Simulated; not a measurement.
# ZrO (triplet): PBE, BLYP, r2SCAN, B97M-V, PBE0, B3LYP over vertical spin and charge gaps, def2-QZVPP

How well do these functionals follow the top wave-function level for ZrO (triplet) over vertical spin and charge gaps?

The runs use an electronic-structure code, Gaussian basis; def2-QZVPP, all electrons in the functionals.

The runs, in order: PBE, BLYP, r2SCAN, B97M-V, PBE0, B3LYP, at charge 0, triplet; charge 0, singlet; charge 0, quintet; charge 1, doublet; charge 1, quartet.

7 further runs of the same task are left out: 1 that didn't finish, 6 set aside as unsound or not needed.

## Step 1: What is computed

The geometry is a PBE0/def2-TZVP stationary point (not a proven minimum). No spin-orbit coupling is included. Elements past krypton take def2 core potentials.

2 atoms, charge 0, spin multiplicity 3.

Atoms are counted from 1 here; the program's logs count them from 0.

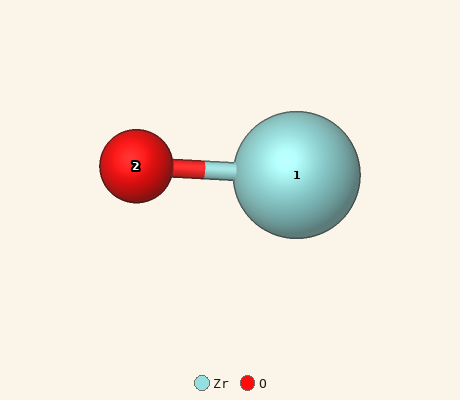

The geometry (zirconium light teal, oxygen red); atoms are numbered from 1 in the order of the file.

No dispersion term is added; B97M-V holds VV10 nonlocal correlation. B3LYP takes the VWN-RPA correlation.

The geometry shown and the zero of energy belong to the point charge 0, triplet. The yardstick, UCCSD(T), and other wave-function levels (R restricted, U unrestricted, valence and pair active spaces) come from earlier runs.

## Step 2: PBE, charge 0, triplet

Contents of in.yaml:

```yaml
crystal:
  periodic: [false, false, false]
  atoms:
    - {symbol: Zr, position_ang: [0.000000, 0.000000, 0.000000]}
    - {symbol: O, position_ang: [0.000000, 0.000000, 1.723000]}
basis:
  gaussian: {orbitals: "def2-QZVPP.json"}
magnetization: {spin_polarized: true, initial_magnetization: 2}
hamiltonian: {xc: {name: PBE}}
output: {orbitals: {seedname: orbitals}}
```

Run with:

```
> dft run in.yaml --threads 2 --pin off --events-out ev --progress --plain --max-ram 24576MiB --backend cuda --devices 0, --max-vram 18GiB
```

Log, cut to the lines that bear on the results:

```text
Functional definition: PBE
  name "PBE"
  cite "Perdew, Burke & Ernzerhof, Phys. Rev. Lett. 77, 3865 (1996) doi:10.1103/PhysRevLett.77.3865"
  parent pbe
[...]
548 factors; their error is unknown
[...]
mean field -3326.13898419 eV, -122.2333531311 hartree, gradient 3.9e-6 eV, S^2 2.007022; 6 other end points of the search recorded, 0 dependent functions left out
reference -3326.13902691 eV, -122.2333547011 hartree; 11, 9 occupied and 127, 129 virtual orbitals, 548 factors
Total energy: -3326.13902691 eV, -122.2333547011 hartree
```

Wall time 13 s (1 × H100 (card shared with other runs) with 2 threads of AMD EPYC 7R13, shared host); peak host memory 0.79 GiB.

From the report: ⟨S²⟩ of the determinant 2.007 (pure triplet: 2.00).

## Step 3: PBE, charge 0, singlet

in.yaml, as its differences from that of step 2:

```diff
@@ -7,3 +7,3 @@
   gaussian: {orbitals: "def2-QZVPP.json"}
-magnetization: {spin_polarized: true, initial_magnetization: 2}
+magnetization: {spin_polarized: true, initial_magnetization: 0}
 hamiltonian: {xc: {name: PBE}}
```

Launched as before.

Log, cut to the lines that bear on the results:

```text
Functional definition: PBE
  name "PBE"
  cite "Perdew, Burke & Ernzerhof, Phys. Rev. Lett. 77, 3865 (1996) doi:10.1103/PhysRevLett.77.3865"
  parent pbe
[...]
548 factors; their error is unknown
[...]
mean field -3326.22542692 eV, -122.2365298426 hartree, gradient 2.6e-5 eV, S^2 0.731032; 10 other end points of the search recorded, 0 dependent functions left out
reference -3326.22546371 eV, -122.2365311947 hartree; 10, 10 occupied and 128, 128 virtual orbitals, 548 factors
Total energy: -3326.22546371 eV, -122.2365311947 hartree
```

Wall time 13 s (1 × H100 (card shared with other runs) with 2 threads of AMD EPYC 7R13, shared host); peak host memory 0.79 GiB.

From the report: ⟨S²⟩ of the determinant 0.731 (pure singlet: 0.00). The determinant is far from a pure spin state, so its energy mixes those of several spin states (harmless only where they are near-degenerate, as at dissociation).

From charge 0, triplet: -0.086 eV.

## Step 4: PBE, charge 0, quintet

in.yaml, as its differences from that of step 3:

```diff
@@ -7,3 +7,3 @@
   gaussian: {orbitals: "def2-QZVPP.json"}
-magnetization: {spin_polarized: true, initial_magnetization: 0}
+magnetization: {spin_polarized: true, initial_magnetization: 4}
 hamiltonian: {xc: {name: PBE}}
```

Same command.

Log, cut to the lines that bear on the results:

```text
Functional definition: PBE
  name "PBE"
  cite "Perdew, Burke & Ernzerhof, Phys. Rev. Lett. 77, 3865 (1996) doi:10.1103/PhysRevLett.77.3865"
  parent pbe
[...]
548 factors; their error is unknown
[...]
mean field -3321.29196684 eV, -122.0552285288 hartree, gradient 6.0e-6 eV, S^2 6.002710; 10 other end points of the search recorded, 0 dependent functions left out
reference -3321.29200957 eV, -122.0552300992 hartree; 12, 8 occupied and 126, 130 virtual orbitals, 548 factors
Total energy: -3321.29200957 eV, -122.0552300992 hartree
```

Run time: 56 s. Hardware: 1 × H100 (card shared with other runs) with 2 threads of AMD EPYC 7R13, shared host; peak host memory 0.8 GiB.

From the report: ⟨S²⟩ of the determinant 6.003 (pure quintet: 6.00).

From charge 0, triplet: +4.847 eV.

## Step 5: PBE, charge 1, doublet

in.yaml, as its differences from that of step 4:

```diff
@@ -7,3 +7,4 @@
   gaussian: {orbitals: "def2-QZVPP.json"}
-magnetization: {spin_polarized: true, initial_magnetization: 4}
+total_charge: 1
+magnetization: {spin_polarized: true, initial_magnetization: 1}
 hamiltonian: {xc: {name: PBE}}
```

Same command.

Log, cut to the lines that bear on the results:

```text
Functional definition: PBE
  name "PBE"
  cite "Perdew, Burke & Ernzerhof, Phys. Rev. Lett. 77, 3865 (1996) doi:10.1103/PhysRevLett.77.3865"
  parent pbe
[...]
548 factors; their error is unknown
[...]
mean field -3319.21135816 eV, -121.9787675701 hartree, gradient 8.2e-6 eV, S^2 0.754843; 8 other end points of the search recorded, 0 dependent functions left out
reference -3319.21139972 eV, -121.9787690975 hartree; 10, 9 occupied and 128, 129 virtual orbitals, 548 factors
Total energy: -3319.21139972 eV, -121.9787690975 hartree
```

It took 14 s on 1 × H100 (card shared with other runs) with 2 threads of AMD EPYC 7R13, shared host; peak host memory 0.78 GiB.

From the report: ⟨S²⟩ of the determinant 0.755 (pure doublet: 0.75).

From charge 0, triplet: +6.928 eV.

## Step 6: PBE, charge 1, quartet

in.yaml, as its differences from that of step 5:

```diff
@@ -8,3 +8,3 @@
 total_charge: 1
-magnetization: {spin_polarized: true, initial_magnetization: 1}
+magnetization: {spin_polarized: true, initial_magnetization: 3}
 hamiltonian: {xc: {name: PBE}}
```

The command is unchanged.

Log, cut to the lines that bear on the results:

```text
Functional definition: PBE
  name "PBE"
  cite "Perdew, Burke & Ernzerhof, Phys. Rev. Lett. 77, 3865 (1996) doi:10.1103/PhysRevLett.77.3865"
  parent pbe
[...]
548 factors; their error is unknown
[...]
mean field -3314.97676876 eV, -121.8231492799 hartree, gradient 5.8e-6 eV, S^2 3.752064; 7 other end points of the search recorded, 0 dependent functions left out
reference -3314.97681478 eV, -121.8231509712 hartree; 11, 8 occupied and 127, 130 virtual orbitals, 548 factors
Total energy: -3314.97681478 eV, -121.8231509712 hartree
```

It took 15 s on 1 × H100 (card shared with other runs) with 2 threads of AMD EPYC 7R13, shared host; peak host memory 0.79 GiB.

From the report: ⟨S²⟩ of the determinant 3.752 (pure quartet: 3.75).

From charge 0, triplet: +11.162 eV.

## Step 7: BLYP, charge 0, triplet

Contents of in.yaml:

```yaml
crystal:
  periodic: [false, false, false]
  atoms:
    - {symbol: Zr, position_ang: [0.000000, 0.000000, 0.000000]}
    - {symbol: O, position_ang: [0.000000, 0.000000, 1.723000]}
basis:
  gaussian: {orbitals: "def2-QZVPP.json"}
magnetization: {spin_polarized: true, initial_magnetization: 2}
hamiltonian: {xc: {name: BLYP}}
```

Launched as before.

Log, cut to the lines that bear on the results:

```text
Functional definition: BLYP
  name "BLYP"
  cite "Becke, Phys. Rev. A 38, 3098 (1988) doi:10.1103/PhysRevA.38.3098"
  cite "Lee, Yang & Parr, Phys. Rev. B 37, 785 (1988) doi:10.1103/PhysRevB.37.785"
[...]
the host takes the grids with the factors
548 factors; their error is unknown
[...]
mean field -3327.00465789 eV, -122.2651660526 hartree, gradient 6.7e-6 eV, S^2 2.003807; 6 other end points of the search recorded, 0 dependent functions left out
reference -3327.00490591 eV, -122.2651751674 hartree; 11, 9 occupied and 127, 129 virtual orbitals, 548 factors
Total energy: -3327.00490591 eV, -122.2651751674 hartree
```

Wall time 18 s (1 × H100 (card shared with other runs) with 2 threads of AMD EPYC 7R13, shared host); peak host memory 0.87 GiB.

From the report: ⟨S²⟩ of the determinant 2.004 (pure triplet: 2.00).

## Step 8: BLYP, charge 0, singlet

in.yaml, as its differences from that of step 7:

```diff
@@ -7,3 +7,3 @@
   gaussian: {orbitals: "def2-QZVPP.json"}
-magnetization: {spin_polarized: true, initial_magnetization: 2}
+magnetization: {spin_polarized: true, initial_magnetization: 0}
 hamiltonian: {xc: {name: BLYP}}
```

Same command.

Log, cut to the lines that bear on the results:

```text
Functional definition: BLYP
  name "BLYP"
  cite "Becke, Phys. Rev. A 38, 3098 (1988) doi:10.1103/PhysRevA.38.3098"
  cite "Lee, Yang & Parr, Phys. Rev. B 37, 785 (1988) doi:10.1103/PhysRevB.37.785"
[...]
548 factors; their error is unknown
[...]
mean field -3327.18519202 eV, -122.2718005596 hartree, gradient 3.6e-5 eV, S^2 0.669878; 12 other end points of the search recorded, 0 dependent functions left out
reference -3327.18543114 eV, -122.2718093472 hartree; 10, 10 occupied and 128, 128 virtual orbitals, 548 factors
Total energy: -3327.18543114 eV, -122.2718093472 hartree
```

It took 16 s on 1 × H100 (card shared with other runs) with 2 threads of AMD EPYC 7R13, shared host; peak host memory 0.79 GiB.

From the report: ⟨S²⟩ of the determinant 0.670 (pure singlet: 0.00). The determinant is far from a pure spin state, so its energy mixes those of several spin states (harmless only where they are near-degenerate, as at dissociation).

From charge 0, triplet: -0.181 eV.

## Step 9: BLYP, charge 0, quintet

in.yaml, as its differences from that of step 8:

```diff
@@ -7,3 +7,3 @@
   gaussian: {orbitals: "def2-QZVPP.json"}
-magnetization: {spin_polarized: true, initial_magnetization: 0}
+magnetization: {spin_polarized: true, initial_magnetization: 4}
 hamiltonian: {xc: {name: BLYP}}
```

Same command.

Log, cut to the lines that bear on the results:

```text
Functional definition: BLYP
  name "BLYP"
  cite "Becke, Phys. Rev. A 38, 3098 (1988) doi:10.1103/PhysRevA.38.3098"
  cite "Lee, Yang & Parr, Phys. Rev. B 37, 785 (1988) doi:10.1103/PhysRevB.37.785"
[...]
548 factors; their error is unknown
[...]
mean field -3322.05463555 eV, -122.0832560868 hartree, gradient 7.8e-6 eV, S^2 6.002094; 13 other end points of the search recorded, 0 dependent functions left out
reference -3322.05488392 eV, -122.0832652142 hartree; 12, 8 occupied and 126, 130 virtual orbitals, 548 factors
Total energy: -3322.05488392 eV, -122.0832652142 hartree
```

Wall time 30 s (1 × H100 (card shared with other runs) with 2 threads of AMD EPYC 7R13, shared host); peak host memory 0.8 GiB.

From the report: ⟨S²⟩ of the determinant 6.002 (pure quintet: 6.00).

From charge 0, triplet: +4.950 eV.

## Step 10: BLYP, charge 1, doublet

in.yaml, as its differences from that of step 9:

```diff
@@ -7,3 +7,4 @@
   gaussian: {orbitals: "def2-QZVPP.json"}
-magnetization: {spin_polarized: true, initial_magnetization: 4}
+total_charge: 1
+magnetization: {spin_polarized: true, initial_magnetization: 1}
 hamiltonian: {xc: {name: BLYP}}
```

Launched as before.

Log, cut to the lines that bear on the results:

```text
Functional definition: BLYP
  name "BLYP"
  cite "Becke, Phys. Rev. A 38, 3098 (1988) doi:10.1103/PhysRevA.38.3098"
  cite "Lee, Yang & Parr, Phys. Rev. B 37, 785 (1988) doi:10.1103/PhysRevB.37.785"
[...]
548 factors; their error is unknown
[...]
mean field -3320.14231344 eV, -122.0129795456 hartree, gradient 2.2e-6 eV, S^2 0.753614; 6 other end points of the search recorded, 0 dependent functions left out
reference -3320.14258034 eV, -122.0129893540 hartree; 10, 9 occupied and 128, 129 virtual orbitals, 548 factors
Total energy: -3320.14258034 eV, -122.0129893540 hartree
```

Wall time 11 s (1 × H100 (card shared with other runs) with 2 threads of AMD EPYC 7R13, shared host); peak host memory 0.78 GiB.

From the report: ⟨S²⟩ of the determinant 0.754 (pure doublet: 0.75).

From charge 0, triplet: +6.862 eV.

## Step 11: BLYP, charge 1, quartet

in.yaml, as its differences from that of step 10:

```diff
@@ -8,3 +8,3 @@
 total_charge: 1
-magnetization: {spin_polarized: true, initial_magnetization: 1}
+magnetization: {spin_polarized: true, initial_magnetization: 3}
 hamiltonian: {xc: {name: BLYP}}
```

The command is unchanged.

Log, cut to the lines that bear on the results:

```text
Functional definition: BLYP
  name "BLYP"
  cite "Becke, Phys. Rev. A 38, 3098 (1988) doi:10.1103/PhysRevA.38.3098"
  cite "Lee, Yang & Parr, Phys. Rev. B 37, 785 (1988) doi:10.1103/PhysRevB.37.785"
[...]
548 factors; their error is unknown
[...]
mean field -3315.96726276 eV, -121.8595492631 hartree, gradient 4.0e-6 eV, S^2 3.751952; 7 other end points of the search recorded, 0 dependent functions left out
reference -3315.96751758 eV, -121.8595586275 hartree; 11, 8 occupied and 127, 130 virtual orbitals, 548 factors
Total energy: -3315.96751758 eV, -121.8595586275 hartree
```

Wall time 28 s (1 × H100 (card shared with other runs) with 2 threads of AMD EPYC 7R13, shared host); peak host memory 0.79 GiB.

From the report: ⟨S²⟩ of the determinant 3.752 (pure quartet: 3.75).

From charge 0, triplet: +11.037 eV.

## Step 12: r2SCAN, charge 0, triplet

Contents of in.yaml:

```yaml
crystal:
  periodic: [false, false, false]
  atoms:
    - {symbol: Zr, position_ang: [0.000000, 0.000000, 0.000000]}
    - {symbol: O, position_ang: [0.000000, 0.000000, 1.723000]}
basis:
  gaussian: {orbitals: "def2-QZVPP.json"}
magnetization: {spin_polarized: true, initial_magnetization: 2}
hamiltonian: {xc: {name: r2SCAN}}
```

The command is unchanged.

Log, cut to the lines that bear on the results:

```text
Functional definition: r2SCAN
  name "r2SCAN"
  cite "Furness, Kaplan, Ning, Perdew & Sun, J. Phys. Chem. Lett. 11, 8208 (2020) doi:10.1021/acs.jpclett.0c02405"
  cite "Furness, Kaplan, Ning, Perdew & Sun, J. Phys. Chem. Lett. 11, 9248 (2020) doi:10.1021/acs.jpclett.0c03077"
  parent r2scan
[...]
the host takes the grids with the factors
548 factors; their error is unknown
[...]
mean field -3327.41092690 eV, -122.2800961636 hartree, gradient 2.6e-5 eV, S^2 2.012048; 7 other end points of the search recorded, 0 dependent functions left out
reference -3327.41094993 eV, -122.2800970099 hartree; 11, 9 occupied and 127, 129 virtual orbitals, 548 factors
Total energy: -3327.41094993 eV, -122.2800970099 hartree
```

Wall time 27 s (1 × H100 (card shared with other runs) with 2 threads of AMD EPYC 7R13, shared host); peak host memory 0.91 GiB.

From the report: ⟨S²⟩ of the determinant 2.012 (pure triplet: 2.00).

## Step 13: r2SCAN, charge 0, singlet

in.yaml, as its differences from that of step 12:

```diff
@@ -7,3 +7,3 @@
   gaussian: {orbitals: "def2-QZVPP.json"}
-magnetization: {spin_polarized: true, initial_magnetization: 2}
+magnetization: {spin_polarized: true, initial_magnetization: 0}
 hamiltonian: {xc: {name: r2SCAN}}
```

The command is unchanged.

Log, cut to the lines that bear on the results:

```text
Functional definition: r2SCAN
  name "r2SCAN"
  cite "Furness, Kaplan, Ning, Perdew & Sun, J. Phys. Chem. Lett. 11, 8208 (2020) doi:10.1021/acs.jpclett.0c02405"
  cite "Furness, Kaplan, Ning, Perdew & Sun, J. Phys. Chem. Lett. 11, 9248 (2020) doi:10.1021/acs.jpclett.0c03077"
  parent r2scan
[...]
548 factors; their error is unknown
[...]
mean field -3327.36576714 eV, -122.2784365730 hartree, gradient 8.8e-6 eV, S^2 0.856377; 11 other end points of the search recorded, 0 dependent functions left out
reference -3327.36579373 eV, -122.2784375502 hartree; 10, 10 occupied and 128, 128 virtual orbitals, 548 factors
Total energy: -3327.36579373 eV, -122.2784375502 hartree
```

Run time: 23 s. Hardware: 1 × H100 (card shared with other runs) with 2 threads of AMD EPYC 7R13, shared host; peak host memory 0.83 GiB.

From the report: ⟨S²⟩ of the determinant 0.856 (pure singlet: 0.00). The determinant is far from a pure spin state, so its energy mixes those of several spin states (harmless only where they are near-degenerate, as at dissociation).

From charge 0, triplet: +0.045 eV.

## Step 14: r2SCAN, charge 0, quintet

in.yaml, as its differences from that of step 13:

```diff
@@ -7,3 +7,3 @@
   gaussian: {orbitals: "def2-QZVPP.json"}
-magnetization: {spin_polarized: true, initial_magnetization: 0}
+magnetization: {spin_polarized: true, initial_magnetization: 4}
 hamiltonian: {xc: {name: r2SCAN}}
```

The command is unchanged.

Log, cut to the lines that bear on the results:

```text
Functional definition: r2SCAN
  name "r2SCAN"
  cite "Furness, Kaplan, Ning, Perdew & Sun, J. Phys. Chem. Lett. 11, 8208 (2020) doi:10.1021/acs.jpclett.0c02405"
  cite "Furness, Kaplan, Ning, Perdew & Sun, J. Phys. Chem. Lett. 11, 9248 (2020) doi:10.1021/acs.jpclett.0c03077"
  parent r2scan
[...]
548 factors; their error is unknown
[...]
mean field -3322.82046832 eV, -122.1113999222 hartree, gradient 2.1e-6 eV, S^2 6.005187; 20 other end points of the search recorded, 0 dependent functions left out
reference -3322.82049096 eV, -122.1114007542 hartree; 12, 8 occupied and 126, 130 virtual orbitals, 548 factors
Total energy: -3322.82049096 eV, -122.1114007542 hartree
```

It took 32 s on 1 × H100 (card shared with other runs) with 2 threads of AMD EPYC 7R13, shared host; peak host memory 0.84 GiB.

From the report: ⟨S²⟩ of the determinant 6.005 (pure quintet: 6.00).

From charge 0, triplet: +4.590 eV.

## Step 15: r2SCAN, charge 1, doublet

in.yaml, as its differences from that of step 14:

```diff
@@ -7,3 +7,4 @@
   gaussian: {orbitals: "def2-QZVPP.json"}
-magnetization: {spin_polarized: true, initial_magnetization: 4}
+total_charge: 1
+magnetization: {spin_polarized: true, initial_magnetization: 1}
 hamiltonian: {xc: {name: r2SCAN}}
```

The command is unchanged.

Log, cut to the lines that bear on the results:

```text
Functional definition: r2SCAN
  name "r2SCAN"
  cite "Furness, Kaplan, Ning, Perdew & Sun, J. Phys. Chem. Lett. 11, 8208 (2020) doi:10.1021/acs.jpclett.0c02405"
  cite "Furness, Kaplan, Ning, Perdew & Sun, J. Phys. Chem. Lett. 11, 9248 (2020) doi:10.1021/acs.jpclett.0c03077"
  parent r2scan
[...]
548 factors; their error is unknown
[...]
mean field -3320.46187948 eV, -122.0247233810 hartree, gradient 1.5e-5 eV, S^2 0.758574; 8 other end points of the search recorded, 0 dependent functions left out
reference -3320.46189452 eV, -122.0247239337 hartree; 10, 9 occupied and 128, 129 virtual orbitals, 548 factors
Total energy: -3320.46189452 eV, -122.0247239337 hartree
```

It took 11 s on 1 × H100 (card shared with other runs) with 2 threads of AMD EPYC 7R13, shared host; peak host memory 0.84 GiB.

From the report: ⟨S²⟩ of the determinant 0.759 (pure doublet: 0.75).

From charge 0, triplet: +6.949 eV.

## Step 16: r2SCAN, charge 1, quartet

in.yaml, as its differences from that of step 15:

```diff
@@ -8,3 +8,3 @@
 total_charge: 1
-magnetization: {spin_polarized: true, initial_magnetization: 1}
+magnetization: {spin_polarized: true, initial_magnetization: 3}
 hamiltonian: {xc: {name: r2SCAN}}
```

The command is unchanged.

Log, cut to the lines that bear on the results:

```text
Functional definition: r2SCAN
  name "r2SCAN"
  cite "Furness, Kaplan, Ning, Perdew & Sun, J. Phys. Chem. Lett. 11, 8208 (2020) doi:10.1021/acs.jpclett.0c02405"
  cite "Furness, Kaplan, Ning, Perdew & Sun, J. Phys. Chem. Lett. 11, 9248 (2020) doi:10.1021/acs.jpclett.0c03077"
  parent r2scan
[...]
548 factors; their error is unknown
[...]
mean field -3316.58263640 eV, -121.8821638273 hartree, gradient 1.8e-6 eV, S^2 3.754347; 14 other end points of the search recorded, 0 dependent functions left out
reference -3316.58265299 eV, -121.8821644368 hartree; 11, 8 occupied and 127, 130 virtual orbitals, 548 factors
Total energy: -3316.58265299 eV, -121.8821644368 hartree
```

Wall time 34 s (1 × H100 (card shared with other runs) with 2 threads of AMD EPYC 7R13, shared host); peak host memory 0.84 GiB.

From the report: ⟨S²⟩ of the determinant 3.754 (pure quartet: 3.75).

From charge 0, triplet: +10.828 eV.

## Step 17: B97M-V, charge 0, triplet

Contents of in.yaml:

```yaml
crystal:
  periodic: [false, false, false]
  atoms:
    - {symbol: Zr, position_ang: [0.000000, 0.000000, 0.000000]}
    - {symbol: O, position_ang: [0.000000, 0.000000, 1.723000]}
basis:
  gaussian: {orbitals: "def2-QZVPP.json"}
magnetization: {spin_polarized: true, initial_magnetization: 2}
hamiltonian: {xc: {name: B97M-V}}
```

Same command.

Log, cut to the lines that bear on the results:

```text
Functional definition: B97M-V
  name "B97M-V"
  cite "Mardirossian & Head-Gordon, J. Chem. Phys. 142, 074111 (2015) doi:10.1063/1.4907719"
  cite "Becke, J. Chem. Phys. 107, 8554 (1997) doi:10.1063/1.475007"
  cite "Vydrov & Van Voorhis, J. Chem. Phys. 133, 244103 (2010) doi:10.1063/1.3521275"
  # Of w^i u^j: cxij and so on, Table III.
[...]
  gx(w, u) = cx00 + cx01*u + cx02*u^2 + (cx10 + cx11*u)*w
[...]
      + integral(e_c_pw_mod_opposite_spin*gos(b97_w_opposite, b97_u_opposite)) + vv10(b, c)
the host takes the grids with the factors
548 factors; their error is unknown
[...]
mean field -3327.26074518 eV, -122.2745770869 hartree, gradient 1.3e-5 eV, S^2 2.014348; 7 other end points of the search recorded, 0 dependent functions left out
reference -3327.26080559 eV, -122.2745793071 hartree; 11, 9 occupied and 127, 129 virtual orbitals, 548 factors
Total energy: -3327.26080559 eV, -122.2745793071 hartree
```

Run time: 40 s. Hardware: 1 × H100 (card shared with other runs) with 2 threads of AMD EPYC 7R13, shared host; peak host memory 1 GiB.

From the report: ⟨S²⟩ of the determinant 2.014 (pure triplet: 2.00).

(Continued in part 2 of 2.)
